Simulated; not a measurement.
Ionisation ladder of uranium, from U88+ to U91+. Each ion is in the ground configuration listed by NIST, and IE = E(next ion) - E(this ion), with E = 0 for the bare nucleus. Method: scalar-relativistic Kohn-Sham, exchange-only LDA, spin-polarised, spherical densities, point nucleus; open shells are filled with parallel spins first (spin-orbit coupling, left out, can overturn this in heavy ions); computed with a radial shooting solver on a logarithmic mesh with Libxc functionals.

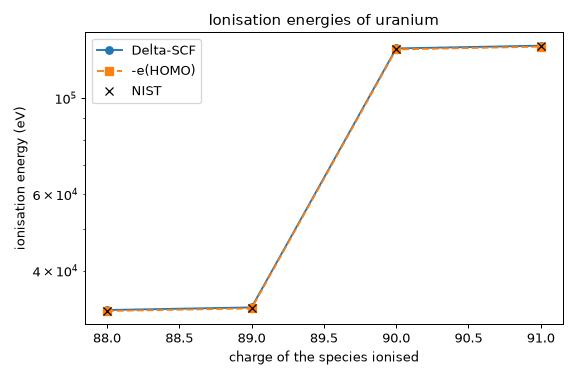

species,configuration,E (hartree),"IE, Delta-SCF (eV)",-e(HOMO) (eV),HOMO,<r> HOMO (bohr),"IE, NIST (eV)",kind,error (eV)
U88+,[He] 2s2,-12046.4093,32485,32319,2s,0.0553,32400,theory,+84.5
U89+,[He] 2s1,-10852.6255,32939,32769,2s up,0.0551,32837,theory,+102.8
U90+,[He],-9642.1283,130223,129542,1s,0.0136,129570,theory,+652.6
U91+,1s1,-4856.5388,132153,131466,1s up,0.0135,131816.2,theory,+337.0

Reference values: NIST Atomic Spectra Database (exp. = measured, semi-emp. = semi-empirical, theory = theoretical value adopted there). Errors are taken from the NIST values before rounding. The ionisation energy per charge of the ion left behind rises most, in proportion, at U90+ ([He]), from 365.99 to 1431.0 eV. Nuclear size, the Breit interaction and QED, all absent here, shift the 1s and 2s values of heavy ions.

Time and hardware: 4 timed runs behind this took 0.03 to 0.07 s of wall time each, on one thread (processor not recorded).
